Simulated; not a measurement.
# Geometry relaxation, with input and output: Cu₃SnS₄ (part 1 of 2)

- system: Cu₃SnS₄ (defect cell, 8 atoms in the cell)
- method: DFT PBE, scalar-relativistic, plane waves, PAW, no spin polarisation

The structure derives from an entry of the Crystallography Open Database.

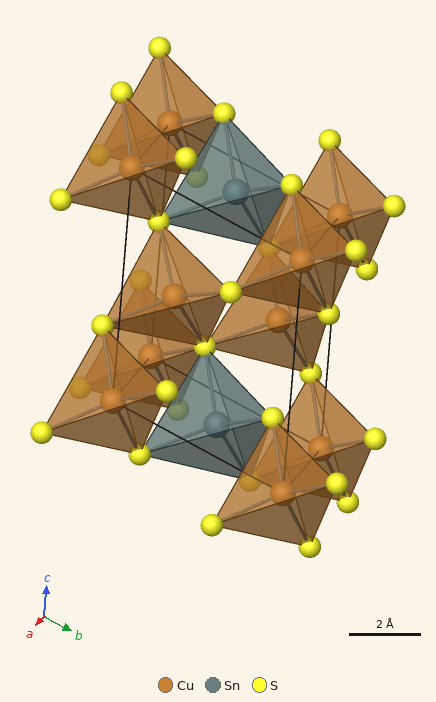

**Figure 1.** The starting structure (polyhedral view of the cell of the calculation, seen slightly off an axis; polyhedra are completed across the faces of the cell).

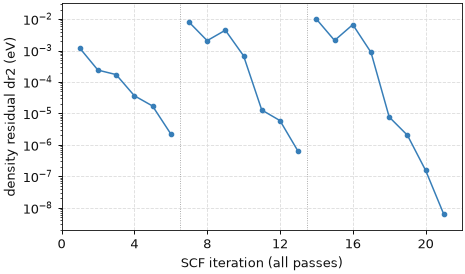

**Figure 2.** Convergence of the self-consistent field: density residual dr2 against the SCF iteration. The dotted lines part the SCF passes of the relaxation: geometry steps, rejected trials and re-solves on a re-selected basis. The passes take 6, 7 and 8 iterations.

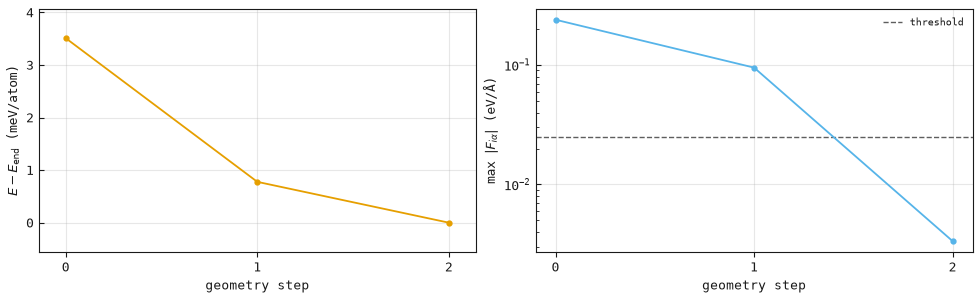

**Figure 3.** Progress of the relaxation, step by step (the first geometry is step 0 here and step 1 in the log).

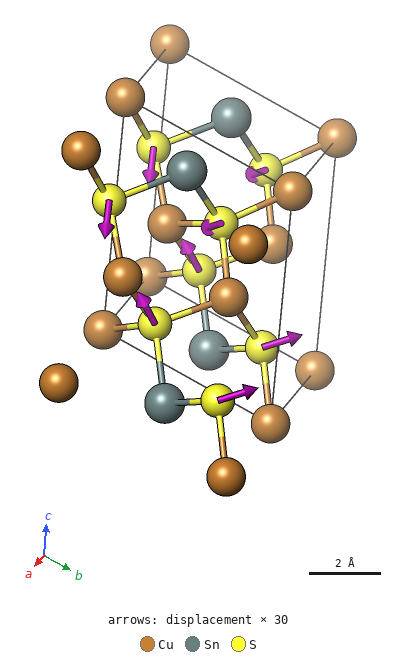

**Figure 4.** The starting structure with the displacements as pink arrows, magnified 30 times (ball-and-stick view of the cell of the calculation, repeated 2 × 1 × 1, seen slightly off an axis). The largest moves, 0.041 Å, are those of S5, S6, S7 and S8. Cu and Sn stay in place. The cell stays as it was. Among the contacts that change: Cu1–S5 2.368 → 2.329 Å, Sn4–S5 2.473 → 2.495 Å, Cu2–S5 2.320 → 2.329 Å. After 2 geometry steps the energy has fallen by 3.5 meV per atom. Largest force component: 0.24 eV/Å at the start, 0.0034 eV/Å at the end. (Atoms are counted from 1 in the order of the input.)

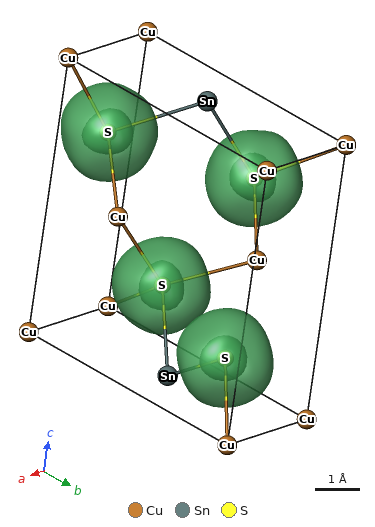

**Figure 5.** Isosurface of the ELF at 0.7 (green), seen slightly off an axis. Only the valence region is drawn (cores and ρ < 0.01 e/Å³ removed). Sticks mark near contacts. The outline is the calculation cell. Profiles from the grid: Cu–S (2.33 Å): the ELF is about 0.45 at the midpoint (a polar contact without a shared pair, in a metal). Sn–S (2.49 Å): the ELF is about 0.55 at the midpoint. Core electrons are frozen (PAW), so the fields are smoothed inside the atomic spheres.

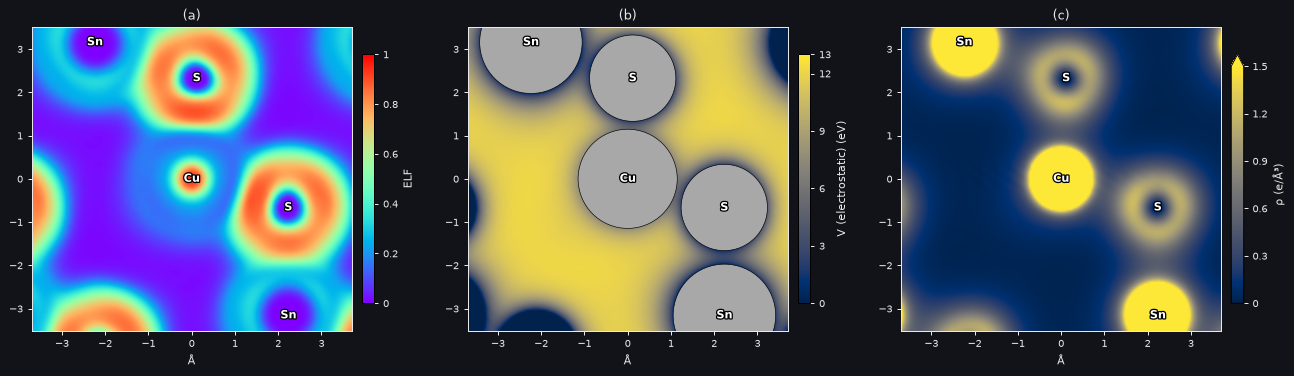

**Figure 6.** (a) electron localisation function; (b) electrostatic potential energy of an electron; (c) valence pseudo-density on the (11̄0) plane of the calculation cell. Grey discs, where drawn, cover atomic cores. The section cuts through Cu, Sn and S sites. Cu–S (2.33 Å): the density is about 0.51 e/Å³ at the midpoint; the ELF is about 0.45 at the midpoint; no shared pair; the contact is polar. Sn–S (2.49 Å): ρ at the midpoint is about 0.51 e/Å³; the ELF is about 0.55 at the midpoint. Away from the nuclei the density in this plane falls to 0.003 e/Å³ at its lowest. The strong features right at Cu lie inside the PAW spheres (semicore, d or f shells) and say nothing about bonding. Outside the cores the potential energy rises away from the atoms and is highest about 2.2 Å from the nearest atoms; outside the discs it spans about 11 eV, and its zero is arbitrary.

The input and output of the run follow.

## Input
```yaml
crystal:
  lattice:
    - [0.0, -5.471157095, 0.0]
    - [-5.471157095, 0.0, 0.0]
    - [2.7355785475, 2.7355785475, -5.4622112902]
  atoms:
    - { symbol: Cu, position: [0.75, 0.25, 0.5] }
    - { symbol: Cu, position: [0.0, 0.0, 0.0] }
    - { symbol: Cu, position: [0.25, 0.75, 0.5] }
    - { symbol: Sn, position: [0.5, 0.5, 0.0] }
    - { symbol: S, position: [0.6288997517, 0.1043986497, 0.7412398413] }
    - { symbol: S, position: [0.8956013503, 0.8876599104, 0.2587601587] }
    - { symbol: S, position: [0.1123400896, 0.6368411916, 0.7412398413] }
    - { symbol: S, position: [0.3631588084, 0.3711002483, 0.2587601587] }
basis:
  ecutwfc: 420
  xc_grid: 2
kpoints:
  mp_grid: { grid: [6, 6, 6], shift: [0.0, 0.0, 0.0] }
hamiltonian:
  xc: pbe
scf:
  occupations: { method: gaussian, width: 0.1 }
output:
  forces: true
  stress: false
  eigenvalues: true
  write_density: true
  write_potential: true
  elf: true
  volumetric_format: npy
relax:
  adjacent_minimum: "off"
  f_tol: 0.025
  max_steps: 45
```

Command:
```bash
dft run input.yaml --threads 2 --pin off --max-ram 5120MiB --backend cpu --events-out ev --progress --plain --runs-dir out
```

## Log
```
Engine: dft, x86_64-unknown-linux-gnu
Pseudopotentials: kind: paw
Pseudopotential: Cu, paw, valence charge 19, recommended cutoff 420 eV (normal), Cu.paw
Pseudopotential: Sn, paw, valence charge 14, recommended cutoff 420 eV (normal), Sn.paw
Pseudopotential: S, paw, valence charge 6, recommended cutoff 420 eV (normal), S.paw
Functional definition: PBE
  parameter kappa = 0.804
  parameter beta = 0.06672455060314922
  exchange = pbe_x(kappa = kappa, mu = beta*pi^2/3)
  correlation = pbe_c(beta = beta)
Crystal: 8 atoms, lattice volume = 163.503 Å³
Basis set: ecut = 420 eV, 3195 PW (Γ), exchange–correlation on 80×80×90 points (8 copies of the dense FFT grid, shifted against one another)
Bands: 57, of which v1, the nominal top of the filled ones, is band 48 counted from 1 (47 counted from 0)
Symmetry: 4 space group operations
Space group: I-4 (ITA 82), of the structure as read, at distance tolerance 5.5e-5 Å
k-points: 36 of 216 (time reversal used)
Non-local potential: Cu, projectors of the file, l = 0: 3, l = 1: 2, l = 2: 3, l = 3: 1
Non-local potential: Sn, projectors of the file, l = 0: 2, l = 1: 2, l = 2: 2, l = 3: 2
Non-local potential: S, projectors of the file, l = 0: 2, l = 1: 2, l = 2: 2
PAW form: soft (Blöchl's): semilocal exchange-correlation on the pseudo side does not see the compensation charge
PAW one-centre angular grid: Cu, 590 points (default); XC on 64 Gauss nodes
PAW one-centre angular grid: Sn, 590 points (default); XC on 64 Gauss nodes
PAW one-centre angular grid: S, 110 points (default); XC on 64 Gauss nodes
Initial density: superposition of atomic densities (neutral atoms: chi_scale 0, normalization atom), corrected by the library's trained network
Initial wavefunctions: pseudopotential atomic-orbital guess
Functional: x = pbe(κ = 0.804, μ = 0.2195149727645171), c = pbe(β = 0.06672455060314922)
SCF iter   1: F=—  HF=-29510.668344 eV  |F-HF|=—  |Δ(HF+E_count)|=         —  Δρ=1.03e-3  dr2=1.20e-3  ethr=1.77e-3  ⟨swp⟩=7.2  Hψ=8444  notcnv=0  defer=6
preconditioner: auto → LDOS  [metal: Δε(μ)=0.058 eV  Ē_g=10.757 eV  σ=0.100 eV  W_gap=0.32  n_scr=36 (ndim 8)  ℏωp=24.5 eV  f_vac=0.061  D(μ)=4.15/eV (n_scr^D=30)  β→1.0]
SCF iter   2: F=—  HF=-29510.669448 eV  |F-HF|=—  |Δ(HF+E_count)|=   1.10e-3  Δρ=3.71e-4  dr2=2.39e-4  ethr=1.27e-6  ⟨swp⟩=2.9  Hψ=4342  notcnv=0  defer=11
SCF iter   3: F=—  HF=-29510.669416 eV  |F-HF|=—  |Δ(HF+E_count)|=   3.25e-5  Δρ=3.89e-4  dr2=1.72e-4  ethr=2.52e-7  ⟨swp⟩=2.0  Hψ=3626  notcnv=0  defer=11
SCF iter   4: F=—  HF=-29510.669387 eV  |F-HF|=—  |Δ(HF+E_count)|=   2.87e-5  Δρ=1.43e-4  dr2=3.67e-5  ethr=1.81e-7  ⟨swp⟩=2.0  Hψ=2517  notcnv=0  defer=11
SCF iter   5: F=—  HF=-29510.669384 eV  |F-HF|=—  |Δ(HF+E_count)|=   3.31e-6  Δρ=1.14e-4  dr2=1.73e-5  ethr=3.87e-8  ⟨swp⟩=2.0  Hψ=2271  notcnv=0  defer=11
SCF iter   6: F=-29510.669380 eV  HF=-29510.669382 eV  |F-HF|=2.02e-6  |Δ(HF+E_count)|=   1.73e-6  Δρ=3.85e-5  dr2=2.26e-6  ethr=1.64e-8  ⟨swp⟩=14.8  Hψ=18878  notcnv=0
SCF 1 converged in 6 iterations: F = -29510.669380 eV  dr2 = 2.26e-6
  greatest PAW one-centre occupation: 1.000 electrons in one spin orbital (limit 2), on the Cu atom at site 0 (counted from 0), in its partial waves of l = 0
relax step   1: F+E_penalty+E_count = -29510.66938002 eV  Δ(F+E_penalty+E_count) = +0.000e0 eV  max|allowed force component| = 2.393e-1 eV/Å  Δτ_max = 0.0000 Å  (6 SCF iters, dr2 threshold 1.56e-5 eV, accepted)
Initial density: handed on by an earlier stage of this run
Initial wavefunctions: those handed on with the density
iter 1 solved again at ethr=7.72e-6 eV; its pass at ethr=3.10e-3 eV (dr2=7.33e-3 eV) is discarded
SCF iter   1: F=—  HF=-29510.692049 eV  |F-HF|=—  |Δ(HF+E_count)|=         —  Δρ=2.73e-3  dr2=8.04e-3  ethr=7.72e-6  ⟨swp⟩=2.1  Hψ=6033  notcnv=0  defer=145
preconditioner: auto → LDOS  [metal: Δε(μ)=0.041 eV  Ē_g=10.745 eV  σ=0.100 eV  W_gap=0.23  n_scr=36 (ndim 8)  ℏωp=24.5 eV  f_vac=0.058  D(μ)=4.09/eV (n_scr^D=30)  β→1.0]
SCF iter   2: F=—  HF=-29510.691694 eV  |F-HF|=—  |Δ(HF+E_count)|=   3.55e-4  Δρ=9.33e-4  dr2=2.06e-3  ethr=7.72e-6  ⟨swp⟩=2.0  Hψ=3428  notcnv=0  defer=145
SCF iter   3: F=—  HF=-29510.691914 eV  |F-HF|=—  |Δ(HF+E_count)|=   2.20e-4  Δρ=1.96e-3  dr2=4.42e-3  ethr=2.17e-6  ⟨swp⟩=2.0  Hψ=3550  notcnv=0  defer=145
SCF iter   4: F=—  HF=-29510.691302 eV  |F-HF|=—  |Δ(HF+E_count)|=   6.12e-4  Δρ=7.20e-4  dr2=6.80e-4  ethr=2.17e-6  ⟨swp⟩=2.0  Hψ=2491  notcnv=0  defer=145
SCF iter   5: F=—  HF=-29510.691249 eV  |F-HF|=—  |Δ(HF+E_count)|=   5.39e-5  Δρ=1.00e-4  dr2=1.29e-5  ethr=7.16e-7  ⟨swp⟩=2.0  Hψ=2386  notcnv=0  defer=145
SCF iter   6: F=—  HF=-29510.691248 eV  |F-HF|=—  |Δ(HF+E_count)|=   8.89e-7  Δρ=7.13e-5  dr2=5.95e-6  ethr=3.77e-9  ⟨swp⟩=16.6  Hψ=19889  notcnv=0
SCF iter   7: F=-29510.691247 eV  HF=-29510.691247 eV  |F-HF|=5.08e-7  |Δ(HF+E_count)|=   3.02e-7  Δρ=1.94e-5  dr2=6.22e-7  ethr=3.77e-9  ⟨swp⟩=10.2  Hψ=15423  notcnv=0
SCF 2 converged in 7 iterations: F = -29510.691247 eV  dr2 = 6.22e-7
  Residual-converged pass: ⟨swp⟩=1.0  Hψ=2196  notcnv=0  max |occ|·‖R‖ = 7.0e-9 eV (tolerance 1.0e-8 eV)  dr2=6.22e-7  dr2_onsite=1.15e-7  max |Δocc| = 1.7e-11
relax step   2: F+E_penalty+E_count = -29510.69124683 eV  Δ(F+E_penalty+E_count) = -2.187e-2 eV  max|allowed force component| = 9.508e-2 eV/Å  Δτ_max = 0.0233 Å  (7 SCF iters, dr2 threshold 3.58e-6 eV, accepted)
```

Cost: the PBE relaxation behind this (8 atoms in its input) took 94 s (wall time) on 2 threads of Intel Xeon at 2.5 GHz (Skylake/Cascade Lake), with a peak memory of 0.62 GiB. The host was shared, so the time is rough. The program was a development build.
